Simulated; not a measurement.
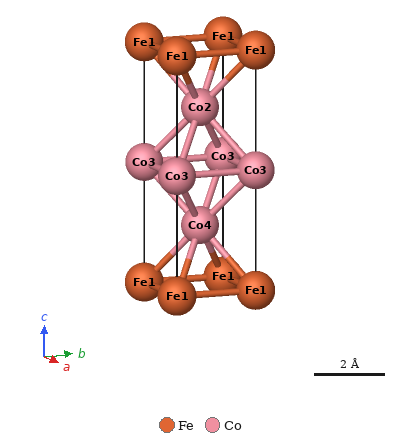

**Figure 1.** The input geometry (ball-and-stick view of the cell of the calculation, seen slightly off an axis; atoms are numbered from 1 in the order of the input).

Single-point calculation of FeCo₃

The run: single-point calculation of FeCo₃ (4 atoms in the cell). Method and program: DFT LDA, scalar-relativistic, plane waves, PAW, PAW set soft_1, spin-polarised.

The structure derives from a Materials Project entry. Figures and captions count atoms from 1; the log counts them from 0 in places.

What the program printed
```
Warning: [file] the record states the generating functional pbe (its physics header spells it `PBE`), which answers neither for hamiltonian.xc's functional nor for the lda family's — results may be inconsistent (PPs are generated against a specific XC)
Warning: [file] the record states the generating functional pbe (its physics header spells it `PBE`), which answers neither for hamiltonian.xc's functional nor for the lda family's — results may be inconsistent (PPs are generated against a specific XC)
Engine: dft, x86_64-unknown-linux-gnu
Pseudopotentials: kind: paw
Pseudopotential: Fe, paw, valence charge 16, recommended cutoff 420 eV (normal), [file]
Pseudopotential: Co, paw, valence charge 17, recommended cutoff 420 eV (normal), [file]
Functional definition: SPW92
  exchange = slater_x
  correlation = pw_c
Crystal: 4 atoms, lattice volume = 42.954 Å³
Basis set: ecut = 520 eV, 1167 PW (Γ)
Bands: 48, of which v1, the nominal top of the filled ones, is band 34 counted from 1 (33 counted from 0)
Symmetry: 16 space group operations
Space group: P4/mmm (ITA 123), of the structure as read, at distance tolerance 3.5e-5 Å
Magnetic group: BNS 123.339 (UNI 999), of the structure as read, at distance tolerance 3.5e-5 Å
k-points: 45 of 256
Non-local potential: Fe, projectors of the file, l = 0: 3, l = 1: 2, l = 2: 3, l = 3: 1
Non-local potential: Co, projectors of the file, l = 0: 3, l = 1: 2, l = 2: 3, l = 3: 1
PAW form: soft (Blöchl's): semilocal exchange-correlation on the pseudo side does not see the compensation charge
PAW frozen core: Fe, regenerated for the run's functional, and the local potential with it (the file was generated under x = pbe(κ = 0.804, μ = 0.2195149727645171), c = pbe(β = 0.06672455060314922))
PAW frozen core: Co, regenerated for the run's functional, and the local potential with it (the file was generated under x = pbe(κ = 0.804, μ = 0.2195149727645171), c = pbe(β = 0.06672455060314922))
PAW one-centre angular grid: Fe, 590 points (default); XC on 64 Gauss nodes
PAW one-centre angular grid: Co, 590 points (default); XC on 64 Gauss nodes
Initial density: superposition of atomic densities (chi_scale 0.1, normalization cell)
Starting moments: Σ|m| = 13 μB on 4 of 4 sites
Initial wavefunctions: pseudopotential atomic-orbital guess
Functional: x = slater, c = lda
iter 1 solved again at ethr=1.44e-3 eV; its pass at ethr=3.10e-3 eV (dr2=9.66e-1 eV) is discarded
SCF iter   1: F=—  HF=-19606.979726 eV  |F-HF|=—  |Δ(HF+E_count)|=         —  Δρ=1.36e-1 (↑1.36e-1 ↓9.60e-2)  dr2=9.71e-1  dr2_m=5.14e0  M=8.206 μB ∫|m|=8.472 μB  β_m=0.30  ethr=1.44e-3  ⟨swp⟩=1.3  Hψ=19762  notcnv=0
Mixer restart at iter 1: flushing history
preconditioner: auto → Kerker (q_TF=auto, 2.938 Å⁻¹)  [metal: Δε(μ)=0.028 eV  Ē_g=11.000 eV  σ=0.100 eV  W_gap=0.16  n_scr=18 (ndim 8)  ℏωp=33.5 eV  f_vac=0.000  D(μ)=3.38/eV (n_scr^D=48)]
spin=Collinear: Kerker preconditioning applied to the charge; magnetization (m = ρ↑ − ρ↓) channel mixes plain (no charge-response kernel on spin).
spin-set hold released at iteration 1 (the charge has settled, or the pull on large starting moments outlasts its swing): the magnetisation degrees of freedom join the quasi-Newton model from the next iteration; the mixer history was flushed
SCF iter   2: F=—  HF=-19607.323882 eV  |F-HF|=—  |Δ(HF+E_count)|=   3.44e-1  Δρ=8.78e-2 (↑8.68e-2 ↓8.78e-2)  dr2=4.69e-1  dr2_m=2.88e0  M=8.024 μB ∫|m|=8.310 μB  β_m=0.64  ethr=1.44e-3  ⟨swp⟩=2.5  Hψ=6837  notcnv=0
SCF iter   3: F=—  HF=-19609.050378 eV  |F-HF|=—  |Δ(HF+E_count)|=    1.73e0  Δρ=1.86e-1 (↑8.95e-2 ↓1.86e-1)  dr2=3.04e1  dr2_m=2.12e0  M=7.253 μB ∫|m|=7.596 μB  β_m=0.38  ethr=7.00e-4  ⟨swp⟩=3.1  Hψ=9558  notcnv=0  defer=405  recentre
SCF iter   4: F=—  HF=-19608.130343 eV  |F-HF|=—  |Δ(HF+E_count)|=   9.20e-1  Δρ=7.23e-2 (↑4.20e-2 ↓7.23e-2)  dr2=3.24e0  dr2_m=5.62e-1  M=7.514 μB ∫|m|=7.831 μB  β_m=0.37  ethr=7.00e-4  ⟨swp⟩=3.4  Hψ=8832  notcnv=0  defer=494
SCF iter   5: F=—  HF=-19608.052519 eV  |F-HF|=—  |Δ(HF+E_count)|=   7.78e-2  Δρ=2.74e-2 (↑1.74e-2 ↓2.74e-2)  dr2=9.37e-1  dr2_m=3.46e-2  M=7.218 μB ∫|m|=7.538 μB  β_m=0.29  ethr=7.00e-4  ⟨swp⟩=2.9  Hψ=7312  notcnv=0  defer=493
SCF iter   6: F=—  HF=-19608.009512 eV  |F-HF|=—  |Δ(HF+E_count)|=   4.30e-2  Δρ=9.86e-3 (↑7.82e-3 ↓9.86e-3)  dr2=3.38e-2  dr2_m=2.26e-2  M=7.319 μB ∫|m|=7.635 μB  β_m=0.47  ethr=7.00e-4  ⟨swp⟩=2.1  Hψ=4799  notcnv=0  defer=493
SCF iter   7: F=—  HF=-19608.010980 eV  |F-HF|=—  |Δ(HF+E_count)|=   1.47e-3  Δρ=7.10e-3 (↑1.61e-3 ↓7.10e-3)  dr2=2.19e-2  dr2_m=7.01e-3  M=7.367 μB ∫|m|=7.673 μB  β_m=0.74  ethr=5.05e-5  ⟨swp⟩=2.3  Hψ=5691  notcnv=0  defer=491
SCF iter   8: F=—  HF=-19608.012901 eV  |F-HF|=—  |Δ(HF+E_count)|=   1.92e-3  Δρ=8.05e-3 (↑2.02e-3 ↓8.05e-3)  dr2=6.46e-2  dr2_m=3.82e-3  M=7.360 μB ∫|m|=7.655 μB  β_m=0.64  ethr=3.27e-5  ⟨swp⟩=1.6  Hψ=4078  notcnv=0  defer=491
SCF iter   9: F=—  HF=-19608.011126 eV  |F-HF|=—  |Δ(HF+E_count)|=   1.78e-3  Δρ=9.16e-4 (↑6.98e-4 ↓9.16e-4)  dr2=3.02e-4  dr2_m=1.69e-4  M=7.338 μB ∫|m|=7.631 μB  β_m=0.82  ethr=3.27e-5  ⟨swp⟩=1.2  Hψ=3984  notcnv=0  defer=490
SCF iter  10: F=—  HF=-19608.011186 eV  |F-HF|=—  |Δ(HF+E_count)|=   5.98e-5  Δρ=1.37e-3 (↑3.50e-4 ↓1.37e-3)  dr2=9.65e-4  dr2_m=1.42e-4  M=7.335 μB ∫|m|=7.627 μB  β_m=0.82  ethr=4.50e-7  ⟨swp⟩=1.7  Hψ=4436  notcnv=0  defer=490
SCF iter  11: F=—  HF=-19608.011163 eV  |F-HF|=—  |Δ(HF+E_count)|=   2.27e-5  Δρ=7.19e-4 (↑1.71e-4 ↓7.19e-4)  dr2=4.51e-4  dr2_m=3.16e-5  M=7.335 μB ∫|m|=7.627 μB  β_m=0.75  ethr=4.50e-7  ⟨swp⟩=1.6  Hψ=4192  notcnv=0  defer=490
SCF iter  12: F=—  HF=-19608.011148 eV  |F-HF|=—  |Δ(HF+E_count)|=   1.48e-5  Δρ=2.55e-4 (↑6.99e-5 ↓2.55e-4)  dr2=5.93e-5  dr2_m=4.03e-6  M=7.334 μB ∫|m|=7.626 μB  β_m=0.81  ethr=4.50e-7  ⟨swp⟩=1.0  Hψ=3833  notcnv=0  defer=490
SCF iter  13: F=—  HF=-19608.011170 eV  |F-HF|=—  |Δ(HF+E_count)|=   2.21e-5  Δρ=4.11e-5 (↑1.95e-5 ↓4.11e-5)  dr2=1.50e-6  dr2_m=1.04e-7  M=7.333 μB ∫|m|=7.625 μB  β_m=0.90  ethr=8.85e-8  ⟨swp⟩=1.0  Hψ=3878  notcnv=0  defer=490
SCF iter  14: F=—  HF=-19608.011170 eV  |F-HF|=—  |Δ(HF+E_count)|=   3.73e-9  Δρ=4.76e-5 (↑1.30e-5 ↓4.76e-5)  dr2=1.26e-6  dr2_m=1.70e-7  M=7.333 μB ∫|m|=7.625 μB  β_m=0.95  ethr=2.24e-9  ⟨swp⟩=1.5  Hψ=4469  notcnv=0  defer=490
SCF iter  15: F=-19608.011170 eV  HF=-19608.011170 eV  |F-HF|=8.28e-8  |Δ(HF+E_count)|=   4.75e-8  Δρ=1.09e-5 (↑3.10e-6 ↓1.09e-5)  dr2=8.28e-8  dr2_m=8.96e-9  M=7.333 μB ∫|m|=7.625 μB  ethr=1.49e-10  ⟨swp⟩=7.8  Hψ=19840  notcnv=0
SCF 1 converged in 15 iterations: F = -19608.011170 eV  dr2 = 8.28e-8
  greatest PAW one-centre occupation: 1.002 electrons in one spin orbital (limit 2), on the Co atom at site 3 (counted from 0), in its partial waves of l = 1
```

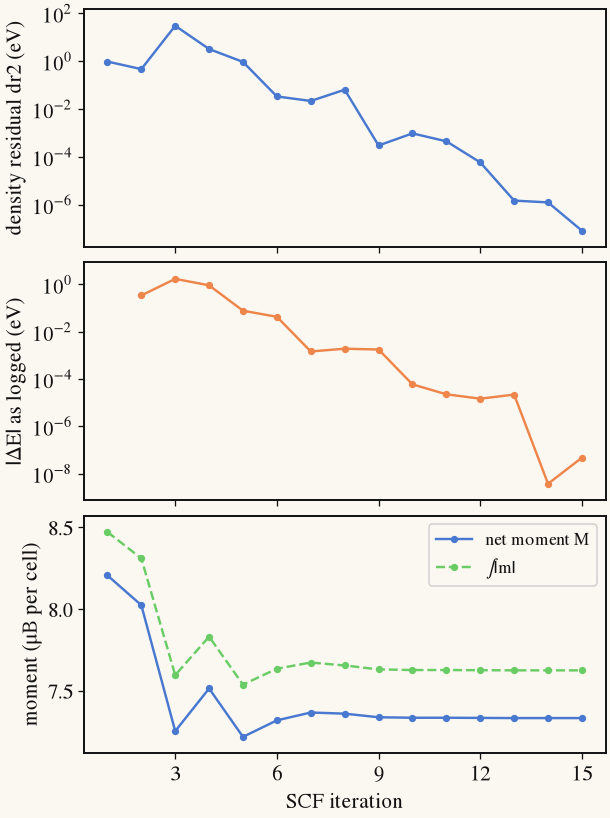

**Figure 2.** Convergence of the self-consistent field: density residual dr2, size of the energy change and magnetic moment against the SCF iteration. The residual falls unevenly and jumps up by a factor of two or more 3 times on the way down. The net moment goes from 8.2 to 7.3 μB per cell.

```
SCF converged after 15 iterations
Magnetization: 7.3332 μB (37.1666 up, 29.8334 down)
Absolute magnetization: 7.6287 μB (∫|ρ↑−ρ↓|, with the PAW one-centre terms)
Spin contamination: 0.0771 ħ² per cell (⟨S²⟩ above its minimum at these occupations)
Per-site moments (μB) at R_I (Å): [(2.4220689912248146, 1.0172291249999998), (1.655864794753188, 1.014220151917746), (1.7047448939301002, 1.014220151917746), (1.6558647947531873, 1.014220151917746)]
Free energy (F): -19608.011170 eV
Harris-Foulkes:  -19608.011170 eV  (|F-HF|=8.28e-8)
Internal energy: -19607.987562 eV  (E = F + TS)
E sigma→0 (E₀):  -19607.999366 eV
Entropy (-TS):   -0.023608 eV (-5.902 meV/atom)
Fermi energy:    18.707838 eV
--- Per-component energies (eV) ---
  E_band       = -925.374357
  E_kinetic    = 1209.092179
  E_local      = -10003.092738  (includes V_loc(G=0)·N_el)
  E_nonlocal   = 1608.091857
  E_hartree    = 4372.750559
  E_xc         = -386.755103
  E_vxc        = -499.658626  (∫ρ·V_xc dr)
  E_paw        = -5843.425990  (= ΣΔE_a)
  E_vpaw       = -1985.299750  (= ΣTr[D̂ρ^β])
  E_aug_tail   = -0.001060  (compensation charges beyond the density's cutoff)
  E_ewald      = -10566.303556
  E_core_change = 1.656290  (= ΣΔE_core)
  E_smearing   = -0.023608  (= −TS)
  E_closure    = 0.000000  (closes the sum)
  Σ components = -19608.011170   (vs F -19608.011170, Δ=0.00e0)
--- Forces (eV/Å), atoms counted from 1 ---
  atom   1  Fe    -0.00000000     0.00000000     0.00000000
  atom   2  Co     0.00000000     0.00000000    -0.17668734
  atom   3  Co    -0.00000000    -0.00000000     0.00000000
  atom   4  Co     0.00000000     0.00000000     0.17668734
  max |Σ_I F_I| component: 5.92e-31 eV/Å
--- Stress (GPa, compression-positive) ---
      -10.074303       0.000000       0.000000
        0.000000     -10.074303       0.000000
        0.000000       0.000000     -11.312549
  P = ⅓ Tr σ = -10.4871 GPa (-104.871 kbar)
--- Band table (eV; the first three rows and the last of 90) ---
  k-point 0 ↑: bands = ["-76.5648", "-76.4245", "-76.4179", "-68.6324", "-40.3049", "-40.1313", "-40.1313", "-40.0703", "-40.0063", "-40.0016", "-40.0016", "-39.9837", "-39.9837", "-35.0818", "-34.8975", "-34.8975", "9.5918", "12.4052", "12.4341", "13.4017", "14.0515", "15.0201", "15.0275", "16.0856", "16.1508", "16.1508", "16.5657", "16.6070", "17.1372", "17.1372", "17.2317", "17.2317", "17.2711", "17.2970", "17.6905", "17.8213", "18.2467", "18.5453", "18.5453", "21.0392", "28.4115", "33.8327", "33.8327", "38.2815", "38.3154", "38.3154", "38.4133", "38.4133"]
  k-point 1 ↑: bands = ["-76.5648", "-76.4246", "-76.4178", "-68.6324", "-40.3048", "-40.1313", "-40.1313", "-40.0712", "-40.0055", "-40.0018", "-40.0018", "-39.9836", "-39.9836", "-35.0818", "-34.8975", "-34.8975", "9.7960", "11.3449", "13.2266", "13.4415", "14.1171", "14.6523", "15.4146", "16.0005", "16.2111", "16.2111", "16.6945", "16.7806", "16.7806", "17.0699", "17.1920", "17.3144", "17.6124", "17.6399", "17.6399", "17.8998", "18.2289", "18.4285", "18.4285", "20.1291", "29.6293", "34.1580", "34.1580", "35.3692", "36.5484", "36.5484", "38.9470", "39.3402"]
  k-point 2 ↑: bands = ["-76.5648", "-76.4246", "-76.4177", "-68.6324", "-40.3046", "-40.1312", "-40.1312", "-40.0721", "-40.0048", "-40.0019", "-40.0019", "-39.9834", "-39.9834", "-35.0818", "-34.8975", "-34.8975", "10.2975", "10.5153", "13.4389", "13.5067", "14.2504", "14.4117", "15.7400", "15.7822", "16.3218", "16.3218", "16.5523", "16.5523", "16.9355", "16.9997", "17.3369", "17.5547", "17.9574", "17.9886", "17.9886", "18.1925", "18.1925", "18.2066", "18.2941", "18.5599", "32.1806", "32.3828", "34.9790", "34.9790", "35.2251", "35.2251", "38.9773", "39.2338"]
  k-point 44 ↓: bands = ["-74.5084", "-74.4301", "-74.4301", "-65.8287", "-38.4086", "-38.4086", "-38.2854", "-38.2854", "-38.2571", "-38.2305", "-38.2305", "-38.1627", "-38.1620", "-32.5328", "-32.5328", "-32.3376", "14.9101", "14.9893", "15.1390", "15.3531", "15.5830", "15.5830", "15.8937", "15.8937", "18.4130", "18.4130", "18.6352", "18.6352", "19.4848", "19.4929", "19.6616", "20.1450", "20.2071", "20.2074", "20.3877", "21.3955", "24.0960", "24.0960", "24.2176", "24.2176", "29.6400", "29.6867", "30.0820", "30.1949", "31.3376", "31.3376", "31.4659", "31.4659"]
--- Löwdin populations: 4 sites ---
  site symbol       q [e]    m [muB]
     0     Fe     15.7959     2.4966
     1     Co     16.7721     1.6602
     2     Co     16.7777     1.7030
     3     Co     16.7721     1.6602
  spilling = 0.013165 (of n_electrons = 67.000000)
```

File populations.tsv
```
# site	symbol	l	j	q_up	q_dn
# orbitals = lowdin
# n_electrons = 67.000000
# spilling = 0.013165
0	Fe	0_3S	-	0.992349	0.992698
0	Fe	0_4S	-	0.467016	0.480239
0	Fe	1_3P	-	2.998187	2.997400
0	Fe	2_3D	-	4.688676	2.179336
1	Co	0_3S	-	0.998926	0.999006
1	Co	0_4S	-	0.460496	0.485788
1	Co	1_3P	-	2.998469	2.997973
1	Co	2_3D	-	4.758274	3.073217
2	Co	0_3S	-	0.998928	0.999027
2	Co	0_4S	-	0.468454	0.490515
2	Co	1_3P	-	2.998444	2.998101
2	Co	2_3D	-	4.774554	3.049723
3	Co	0_3S	-	0.998926	0.999006
3	Co	0_4S	-	0.460496	0.485788
3	Co	1_3P	-	2.998469	2.997973
3	Co	2_3D	-	4.758274	3.073217
```

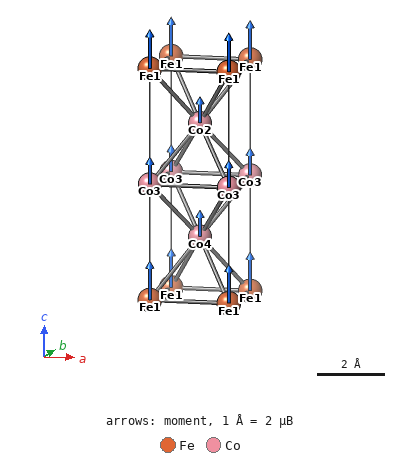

**Figure 3.** Magnetic moments of the sites as blue arrows (ball-and-stick view of the cell of the calculation, seen slightly off an axis; atoms are numbered from 1 in the order of the input); small moments hardly show. The run is collinear, so the axis drawn is arbitrary. Site moments: Fe1 (2.42 μB); Co3 (1.70 μB); Co2, Co4 (1.66 μB). They are counted near the atoms and needn't add up to the moment of the cell.

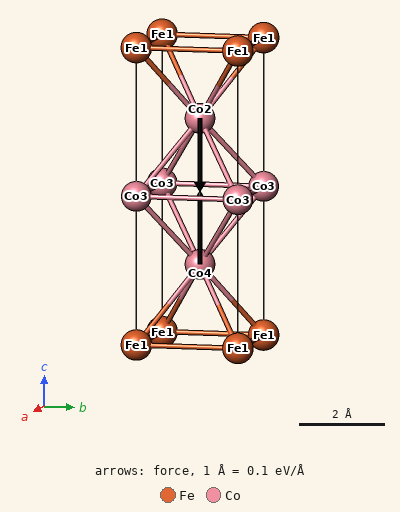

**Figure 4.** Forces on the atoms as black arrows (ball-and-stick view of the cell of the calculation, seen slightly off an axis; atoms are numbered from 1 in the order of the input). The largest act on Co2, Co4 (0.18 eV/Å). The geometry is not a stationary point of this energy.

This output came from the following input.

The input
```yaml
crystal:
  lattice:
    - [2.46601, 0.0, 0.0]
    - [0.0, 2.46601, 0.0]
    - [0.0, 0.0, 7.063459]
  atoms:
    - { symbol: Fe, position: [0.0, 0.0, 0.0], spin: 4.0 }
    - { symbol: Co, position: [0.5, 0.5, 0.745404], spin: 3.0 }
    - { symbol: Co, position: [0.0, 0.0, 0.5], spin: 3.0 }
    - { symbol: Co, position: [0.5, 0.5, 0.254596], spin: 3.0 }
basis:
  ecutwfc: 520.0
kpoints:
  mp_grid: { grid: [8, 8, 4] }
hamiltonian:
  xc: lda
  pseudopotentials: { kind: paw, paw: { folder: soft_1 } }
scf:
  occupations: { method: gaussian, width: 0.1 }
  lower_state_search: "off"
output:
  forces: true
  stress: true
  eigenvalues: true
  populations: true
magnetization:
  spin_polarized: true
```

Command:
```bash
dft run input.yaml --threads 4 --pin off --max-ram 8192MiB --backend cpu --events-out ev --progress --plain --runs-dir out
```

Key numbers

| quantity | value |
| --- | --- |
| outcome | converged |
| space group (tolerance 0.01 Å) | P4/mmm (123) |
| electrons treated | 67 |
| free energy | −19608.0112 eV |
| Fermi energy | 18.708 eV |
| gap on the k-point mesh | none (metallic) |
| net moment of the cell | 7.33 μB |
| integrated absolute moment | 7.63 μB |
| pressure | −10.49 GPa |
| largest force (length of the vector) | 0.177 eV/Å |
| hardware | 4 threads of Intel Xeon (Sapphire Rapids), 32 GiB of memory available, shared host |
| wall time | 4 s (CPU time 14 s) |
| peak memory | 0.52 GiB |

Remarks

The electronic state found may not be the lowest one. Warnings of the run: the PAW datasets were made with another functional. The cell is under a tension of 10.5 GPa at this level, so it is not at its equilibrium volume.
